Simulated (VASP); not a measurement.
# Gap, carriers and strain in Be2C, part 4 of 6

Aim: the gap of Be2C, the masses at its band edges and their response to strain. The start is a cell from a database of measured crystal structures.

VASP 6.6.1, plane waves and PAW; the level of theory is named at each step.

So far, least gap on mesh and path (eV): step 3 (bands on a dense mesh) 1.18; step 6 (k-mesh 12×12×12, points per path segment 16) 1.18.

The database entry behind the starting cell differs from later determinations by our own check (0.1 to 0.3 % short, probably kX units), so it need not match the best structure at ambient conditions.

## 8. Bands of the strained cell, strain hydrostatic -0.5 %

Level of this step: LDA; plane waves and PAW (Be, C) (VASP).

The gap is read at the strained, relaxed geometry.

INCAR

```
SYSTEM = Be2C
PREC = Accurate
ENCUT = 520
EDIFF = 1E-06
NELM = 100
ISMEAR = 0
SIGMA = 0.02
LREAL = .FALSE.
ALGO = Normal
GGA = CA
NBANDS = 17
LORBIT = 11
LWAVE = .FALSE.
LCHARG = .FALSE.
KPAR = 4
ISIF = 2
```

POSCAR

```
Be2C
1.0
    0.0000000000      2.1541750000      2.1541750000
    2.1541750000      0.0000000000      2.1541750000
    2.1541750000      2.1541750000      0.0000000000
Be C
2 1
Direct
    0.2500000000      0.2500000000      0.2500000000
    0.7500000000      0.7500000000      0.7500000000
    0.0000000000      0.0000000000      0.0000000000
```

KPOINTS

```
Automatic mesh
0
Gamma
12 12 12
0 0 0
```

KPOINTS_OPT

```
Line mode
16
Line-mode
Reciprocal
  0.00000000   0.00000000   0.00000000 GAMMA
  0.50000000   0.00000000   0.50000000 X

  0.50000000   0.00000000   0.50000000 X
  0.50000000   0.25000000   0.75000000 W

  0.50000000   0.25000000   0.75000000 W
  0.37500000   0.37500000   0.75000000 K

  0.37500000   0.37500000   0.75000000 K
  0.00000000   0.00000000   0.00000000 GAMMA

  0.00000000   0.00000000   0.00000000 GAMMA
  0.50000000   0.50000000   0.50000000 L

  0.50000000   0.50000000   0.50000000 L
  0.62500000   0.25000000   0.62500000 U

  0.62500000   0.25000000   0.62500000 U
  0.50000000   0.25000000   0.75000000 W

  0.50000000   0.25000000   0.75000000 W
  0.50000000   0.50000000   0.50000000 L

  0.50000000   0.50000000   0.50000000 L
  0.37500000   0.37500000   0.75000000 K

  0.62500000   0.25000000   0.62500000 U
  0.50000000   0.00000000   0.50000000 X
```

PAW data sets: Be and C (LDA family, release 64).

The run is started by

```console
$ mpirun -np 4 vasp_std
```

Output:

```text
[... set-up lines as in an earlier step ...]
 entering main loop
       N       E                     dE             d eps       ncg     rms          rms(c)
DAV:   1    -0.458950194695E+00   -0.45895E+00   -0.36598E+03  2448   0.423E+02
DAV:   2    -0.201660863395E+02   -0.19707E+02   -0.18704E+02  3260   0.906E+01
DAV:   3    -0.206268034006E+02   -0.46072E+00   -0.45904E+00  2786   0.988E+00
DAV:   4    -0.206275626416E+02   -0.75924E-03   -0.75919E-03  3145   0.479E-01
DAV:   5    -0.206275635625E+02   -0.92095E-06   -0.92090E-06  2841   0.164E-02    0.552E+00
DAV:   6    -0.195083848004E+02    0.11192E+01   -0.27621E+00  2632   0.563E+00    0.210E+00
DAV:   7    -0.194438005017E+02    0.64584E-01   -0.17354E-01  3087   0.182E+00    0.129E+00
DAV:   8    -0.194232165430E+02    0.20584E-01   -0.11860E-02  2795   0.615E-01    0.281E-01
DAV:   9    -0.194227532551E+02    0.46329E-03   -0.71908E-04  2867   0.123E-01    0.123E-01
DAV:  10    -0.194227404636E+02    0.12791E-04   -0.93098E-05  2903   0.456E-02    0.503E-03
DAV:  11    -0.194227400959E+02    0.36774E-06   -0.15066E-06  2433   0.624E-03
   1 F= -.19422740E+02 E0= -.19422740E+02  d E =-.522810E-66
 Start KPOINTS_OPT (optional k-point list driver)
k-point batch [1-72\160]
       N       E                     dE             ncg
DAV:   1     0.231242153232E+04   -0.17140E+05     2448
DAV:   2     0.901988969890E+03   -0.14104E+04     3204
DAV:   3     0.869215171805E+03   -0.32774E+02     2812
DAV:   4     0.869170269281E+03   -0.44903E-01     3248
DAV:   5     0.869170211631E+03   -0.57650E-04     2928
DAV:   6     0.869170211503E+03   -0.12823E-06     2747
[...]
k-point batch [145-160\160]
       N       E                     dE             ncg
DAV:   1     0.203461888076E+05   -0.56828E+04      544
DAV:   2     0.200224961832E+05   -0.32369E+03      731
DAV:   3     0.200165872022E+05   -0.59090E+01      652
DAV:   4     0.200165803153E+05   -0.68869E-02      719
DAV:   5     0.200165803089E+05   -0.64843E-05      693
DAV:   6     0.200165803089E+05   -0.85493E-08      703
```

Run time: 5.8 s. Hardware: 4 MPI ranks of Intel Xeon 6975P-C (Granite Rapids), shared host; peak memory 0.54 GiB.

Parts of OUTCAR (step 8):

```text
   NELECT =       8.0000    total number of electrons

 E-fermi :   7.9072

 k-point     1 :       0.0000    0.0000    0.0000
  band No.  band energies     occupation
      1      -7.3018      2.00000
      2       7.6691      2.00000
      3       7.6691      2.00000
      4       7.6691      2.00000
      5      11.7190      0.00000
      6      11.7190      0.00000
      7      11.7190      0.00000
      8      14.6999      0.00000
      9      20.8019      0.00000
    ...

  Total       -0.6476537     -0.6476537     -0.6476537      0.0000000      0.0000000     -0.0000000
  in kB      -51.9015701    -51.9015701    -51.9015701      0.0000000      0.0000000     -0.0000000
  external PRESSURE =     -51.9015701 kB  Pullay stress =       0.0000000 kB

 POSITION                                       TOTAL-FORCE (eV/Angst)
 -----------------------------------------------------------------------------------
      1.07709      1.07709      1.07709         0.000000      0.000000      0.000000
      3.23126      3.23126      3.23126        -0.000000     -0.000000     -0.000000
      0.00000      0.00000      0.00000        -0.000000      0.000000      0.000000
 -----------------------------------------------------------------------------------
    total drift:                               -0.000000     -0.000000      0.000000

  FREE ENERGIE OF THE ION-ELECTRON SYSTEM (eV)
  ---------------------------------------------------
  free  energy   TOTEN  =       -19.4227400959 eV

  energy  without entropy=      -19.4227400959  energy(sigma->0) =      -19.42274010

[... 8 parts as in an earlier step ...]

[... 9 further parts left out ...]
```

Numbers from this step:

| Item | Value |
| --- | --- |
| bands | 17 |
| Fermi energy | 7.907 eV |
| pressure | -5.190 GPa |
| least gap on mesh and path | 1.184 eV |
| least direct gap on mesh and path | 4.050 eV |

Electronic bands along the path, in eV, zero at the valence-band top; v1 is the highest filled band, c1 the lowest empty one:

```csv
point,v3,v2,v1,c1,c2,c3,c4
Γ,0.00,0.00,0.00,4.05,4.05,4.05,7.03
X,-6.75,-4.80,-4.80,1.18,5.90,13.24,13.24
W,-6.36,-5.91,-5.91,5.71,8.23,9.62,9.62
K,-6.93,-6.28,-4.05,3.35,8.41,11.59,11.62
Γ,0.00,0.00,0.00,4.05,4.05,4.05,7.03
L,-8.78,-1.86,-1.86,4.95,4.95,7.28,9.81
U,-6.93,-6.28,-4.05,3.35,8.41,11.59,11.62
W,-6.36,-5.91,-5.91,5.71,8.23,9.62,9.62
L,-8.78,-1.86,-1.86,4.95,4.95,7.28,9.81
K,-6.93,-6.28,-4.05,3.35,8.41,11.59,11.62
jump to U,-6.93,-6.28,-4.05,3.35,8.41,11.59,11.62
X,-6.75,-4.80,-4.80,1.18,5.90,13.24,13.24
```

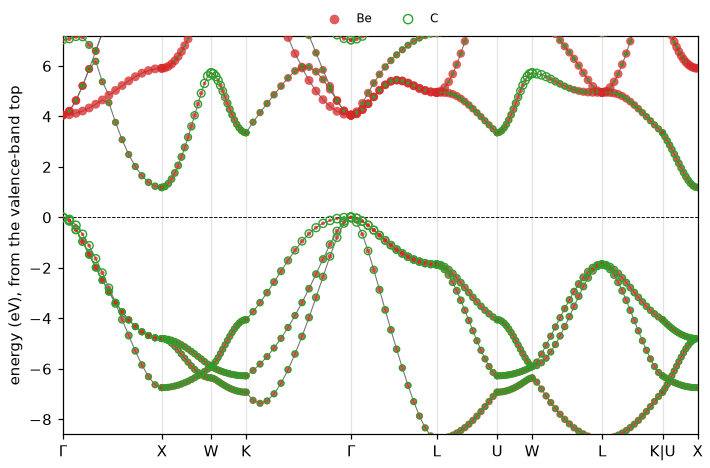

Electronic bands along the path; dots are coloured as in the legend, and their area grows with the weight.

The value for the least gap on mesh and path stays at 1.18 eV, as in step 6 (changed since: strain hydrostatic -0.5 %).

## 9. Strained cell, atoms relaxed, strain hydrostatic 0.5 %

INCAR, as its differences from that of step 8:

```diff
@@ -10,3 +10,3 @@
 GGA = CA
-NBANDS = 17
+NBANDS = 10
 LORBIT = 11
@@ -15,2 +15,5 @@
 KPAR = 4
+IBRION = 2
+NSW = 30
 ISIF = 2
+EDIFFG = -0.003
```

POSCAR

```
Be2C
1.0
    0.0000000000      2.1758250000      2.1758250000
    2.1758250000      0.0000000000      2.1758250000
    2.1758250000      2.1758250000      0.0000000000
Be C
2 1
Direct
    0.2500000000      0.2500000000      0.2500000000
    0.7500000000      0.7500000000      0.7500000000
    0.0000000000      0.0000000000      0.0000000000
```

KPOINTS is that of step 8.

The run is started by

```console
$ mpirun -np 4 vasp_std
```

Output:

```text
[... set-up lines as in an earlier step ...]
 entering main loop
       N       E                     dE             d eps       ncg     rms          rms(c)
DAV:   1    -0.535461417858E+00   -0.53546E+00   -0.39543E+03  1440   0.727E+02
DAV:   2    -0.199805681103E+02   -0.19445E+02   -0.18657E+02  2004   0.109E+02
DAV:   3    -0.205581957369E+02   -0.57763E+00   -0.57628E+00  1860   0.160E+01
DAV:   4    -0.205599050459E+02   -0.17093E-02   -0.17088E-02  1740   0.966E-01
[...]
DAV:   9    -0.193923360344E+02    0.26881E-03   -0.65360E-04  1690   0.155E-01    0.107E-01
DAV:  10    -0.193923331382E+02    0.28962E-05   -0.93606E-05  1844   0.671E-02    0.654E-03
DAV:  11    -0.193923323470E+02    0.79122E-06   -0.41512E-06  1622   0.123E-02
   1 F= -.19392332E+02 E0= -.19392332E+02  d E =-.193923E+02
[...]
reached required accuracy - stopping structural energy minimisation
```

It took 2.4 s on 4 MPI ranks; peak memory 0.47 GiB.

OUTCAR, selected parts (step 9):

```text
  Total       -1.3891317     -1.3891317     -1.3891317     -0.0000000     -0.0000000      0.0000000
  in kB     -108.0319289   -108.0319289   -108.0319289     -0.0000000     -0.0000000      0.0000000
  external PRESSURE =    -108.0319289 kB  Pullay stress =       0.0000000 kB

 POSITION                                       TOTAL-FORCE (eV/Angst)
 -----------------------------------------------------------------------------------
      1.08791      1.08791      1.08791        -0.000000     -0.000000     -0.000000
      3.26374      3.26374      3.26374         0.000000      0.000000      0.000000
      0.00000      0.00000      0.00000         0.000000      0.000000      0.000000
 -----------------------------------------------------------------------------------
    total drift:                               -0.000000     -0.000000      0.000000

  FREE ENERGIE OF THE ION-ELECTRON SYSTEM (eV)
  ---------------------------------------------------
  free  energy   TOTEN  =       -19.3923323470 eV

  energy  without entropy=      -19.3923323470  energy(sigma->0) =      -19.39233235

[... 2 parts as in an earlier step ...]

[... 2 further parts left out ...]
[key lines of the parts left out:]
E-fermi :   7.4594
```

The forces vanish from the start, and no atom moves.

## 10. Bands of the strained cell, strain hydrostatic 0.5 %

INCAR, as its differences from that of step 9:

```diff
@@ -10,3 +10,3 @@
 GGA = CA
-NBANDS = 10
+NBANDS = 17
 LORBIT = 11
@@ -15,5 +15,2 @@
 KPAR = 4
-IBRION = 2
-NSW = 30
 ISIF = 2
-EDIFFG = -0.003
```

POSCAR is that of step 9.

KPOINTS is that of step 9.

KPOINTS_OPT is that of step 8.

The run is started by

```console
$ mpirun -np 4 vasp_std
```

Output:

```text
[... set-up lines as in an earlier step ...]
 entering main loop
       N       E                     dE             d eps       ncg     rms          rms(c)
DAV:   1    -0.129238188272E+00   -0.12924E+00   -0.35945E+03  2448   0.426E+02
DAV:   2    -0.201178179629E+02   -0.19989E+02   -0.19198E+02  3321   0.914E+01
DAV:   3    -0.205592282449E+02   -0.44141E+00   -0.43984E+00  2794   0.984E+00
DAV:   4    -0.205599080419E+02   -0.67980E-03   -0.67975E-03  3113   0.466E-01
[...]
DAV:   9    -0.193923475272E+02    0.51346E-03   -0.79940E-04  2913   0.127E-01    0.127E-01
DAV:  10    -0.193923327573E+02    0.14770E-04   -0.10892E-04  2838   0.485E-02    0.516E-03
DAV:  11    -0.193923323698E+02    0.38757E-06   -0.15847E-06  2537   0.649E-03
   1 F= -.19392332E+02 E0= -.19392332E+02  d E =-.124535E-45
 Start KPOINTS_OPT (optional k-point list driver)
k-point batch [1-72\160]
       N       E                     dE             ncg
DAV:   1     0.219296205902E+04   -0.17008E+05     2449
DAV:   2     0.795796135307E+03   -0.13972E+04     3222
DAV:   3     0.763608462144E+03   -0.32188E+02     2832
DAV:   4     0.763567478204E+03   -0.40984E-01     3142
DAV:   5     0.763567423947E+03   -0.54257E-04     3063
DAV:   6     0.763567423830E+03   -0.11727E-06     2649
[...]
k-point batch [145-160\160]
       N       E                     dE             ncg
DAV:   1     0.204740101477E+05   -0.57795E+04      544
DAV:   2     0.201716589526E+05   -0.30235E+03      701
DAV:   3     0.201661172138E+05   -0.55417E+01      717
DAV:   4     0.201661104393E+05   -0.67745E-02      655
DAV:   5     0.201661104323E+05   -0.70121E-05      744
DAV:   6     0.201661104323E+05   -0.95606E-08      663
```

Elapsed: 4.8 s, on 4 MPI ranks; peak memory 0.56 GiB; 17 s of CPU time.

From OUTCAR (step 10):

```text
  Total       -1.3901438     -1.3901438     -1.3901438     -0.0000000      0.0000000      0.0000000
  in kB     -108.1106347   -108.1106347   -108.1106347     -0.0000000      0.0000000      0.0000000
  external PRESSURE =    -108.1106347 kB  Pullay stress =       0.0000000 kB

 POSITION                                       TOTAL-FORCE (eV/Angst)
 -----------------------------------------------------------------------------------
      1.08791      1.08791      1.08791         0.000000     -0.000000     -0.000000
      3.26374      3.26374      3.26374        -0.000000      0.000000      0.000000
      0.00000      0.00000      0.00000         0.000000     -0.000000      0.000000
 -----------------------------------------------------------------------------------
    total drift:                               -0.000000      0.000000      0.000000

  FREE ENERGIE OF THE ION-ELECTRON SYSTEM (eV)
  ---------------------------------------------------
  free  energy   TOTEN  =       -19.3923323698 eV

  energy  without entropy=      -19.3923323698  energy(sigma->0) =      -19.39233237

[... 2 parts as in an earlier step ...]

[... 1 further part left out ...]
[key lines of the parts left out:]
E-fermi :   7.5745
```

The electronic bands at the labelled points (eV, zero at the valence-band top; v1 is the highest filled band, c1 the lowest empty one):

```csv
point,v3,v2,v1,c1,c2,c3,c4
Γ,0.00,0.00,0.00,4.00,4.00,4.00,6.70
X,-6.64,-4.68,-4.68,1.17,5.70,12.93,12.93
W,-6.19,-5.80,-5.80,5.63,8.00,9.38,9.38
K,-6.76,-6.17,-3.95,3.28,8.18,11.31,11.34
Γ,0.00,0.00,0.00,4.00,4.00,4.00,6.70
L,-8.59,-1.82,-1.82,4.89,4.89,6.96,9.62
U,-6.76,-6.17,-3.95,3.28,8.18,11.31,11.34
W,-6.19,-5.80,-5.80,5.63,8.00,9.38,9.38
L,-8.59,-1.82,-1.82,4.89,4.89,6.96,9.62
K,-6.76,-6.17,-3.95,3.28,8.18,11.31,11.34
jump to U,-6.76,-6.17,-3.95,3.28,8.18,11.31,11.34
X,-6.64,-4.68,-4.68,1.17,5.70,12.93,12.93
```

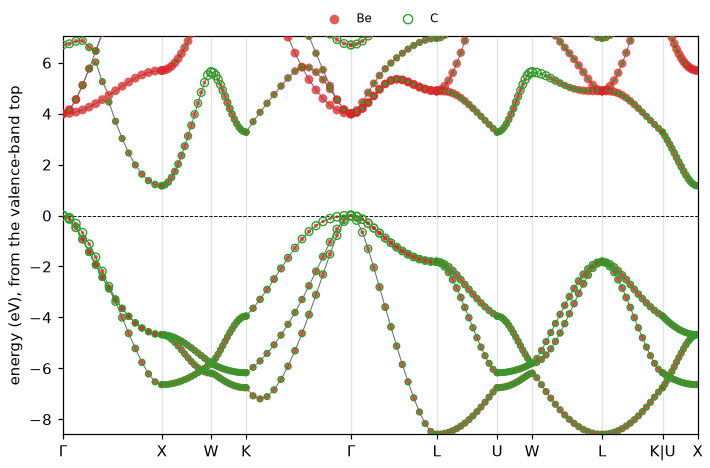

Electronic bands along the path; dots are coloured as in the legend, and their area grows with the weight.

For the least gap on mesh and path, step 6 gave 1.18 eV; this run, with strain hydrostatic 0.5 %, gives 1.17 eV.

## 11. Strained cell, atoms relaxed, strain along x -0.5 %

INCAR, as its differences from that of step 10:

```diff
@@ -10,3 +10,3 @@
 GGA = CA
-NBANDS = 17
+NBANDS = 10
 LORBIT = 11
@@ -15,2 +15,5 @@
 KPAR = 4
+IBRION = 2
+NSW = 30
 ISIF = 2
+EDIFFG = -0.003
```

POSCAR

```
Be2C
1.0
    0.0000000000      2.1650000000      2.1650000000
    2.1541750000      0.0000000000      2.1650000000
    2.1541750000      2.1650000000      0.0000000000
Be C
2 1
Direct
    0.2500000000      0.2500000000      0.2500000000
    0.7500000000      0.7500000000      0.7500000000
    0.0000000000      0.0000000000      0.0000000000
```

KPOINTS is that of step 10.

The run is started by

```console
$ mpirun -np 4 vasp_std
```

Output:

```text
[... set-up lines as in an earlier step ...]
 entering main loop
       N       E                     dE             d eps       ncg     rms          rms(c)
DAV:   1    -0.400115187249E+00   -0.40012E+00   -0.39249E+03  3260   0.724E+02
DAV:   2    -0.200026760603E+02   -0.19603E+02   -0.18647E+02  4450   0.108E+02
DAV:   3    -0.206043473878E+02   -0.60167E+00   -0.59978E+00  4234   0.164E+01
DAV:   4    -0.206064530696E+02   -0.21057E-02   -0.21051E-02  3968   0.982E-01
[...]
DAV:   9    -0.194144785345E+02    0.25437E-03   -0.62710E-04  3756   0.153E-01    0.105E-01
DAV:  10    -0.194144764589E+02    0.20756E-05   -0.85118E-05  4180   0.647E-02    0.640E-03
DAV:  11    -0.194144757183E+02    0.74067E-06   -0.40912E-06  3692   0.121E-02
   1 F= -.19414476E+02 E0= -.19414476E+02  d E =-.194145E+02
[...]
reached required accuracy - stopping structural energy minimisation
```

Elapsed: 3.2 s, on 4 MPI ranks; peak memory 0.53 GiB; 10 s of CPU time.

OUTCAR, selected parts (step 11):

```text
  Total       -0.6642486     -1.0152817     -1.0152817      0.0000000      0.0000000      0.0000000
  in kB      -52.7004695    -80.5508919    -80.5508919      0.0000000      0.0000000      0.0000000
  external PRESSURE =     -71.2674177 kB  Pullay stress =       0.0000000 kB

 POSITION                                       TOTAL-FORCE (eV/Angst)
 -----------------------------------------------------------------------------------
      1.07709      1.08250      1.08250        -0.000000      0.000000      0.000000
      3.23126      3.24750      3.24750         0.000000     -0.000000     -0.000000
      0.00000      0.00000      0.00000        -0.000000     -0.000000      0.000000
 -----------------------------------------------------------------------------------
    total drift:                               -0.000000      0.000000     -0.000000

  FREE ENERGIE OF THE ION-ELECTRON SYSTEM (eV)
  ---------------------------------------------------
  free  energy   TOTEN  =       -19.4144757183 eV

  energy  without entropy=      -19.4144757183  energy(sigma->0) =      -19.41447572

[... 1 part as in an earlier step ...]

[... 3 further parts left out ...]
[key lines of the parts left out:]
E-fermi :   7.6911
```

The run keeps the 16 symmetry operations of its start, so it cannot find a distortion of lower symmetry.

The forces vanish from the start, and no atom moves.

[end of part 4 of 6]

[Lines on the potential files, build, host, timing and source positions are cut from VASP's logs without a mark.]

[Logs are printed without paths, hosts, clocks, repeated set-up lines and the standing remarks that a program may print on its own settings, such as how far it seeks lower states.]

[Hosts, paths, dates, database ids (printed as entryN), source tags and the programs' standing remarks are cut or masked in the printed files.]

[In band tables of VASP the shares of atoms and orbitals are scaled to a sum of 1 inside the atoms' spheres.]
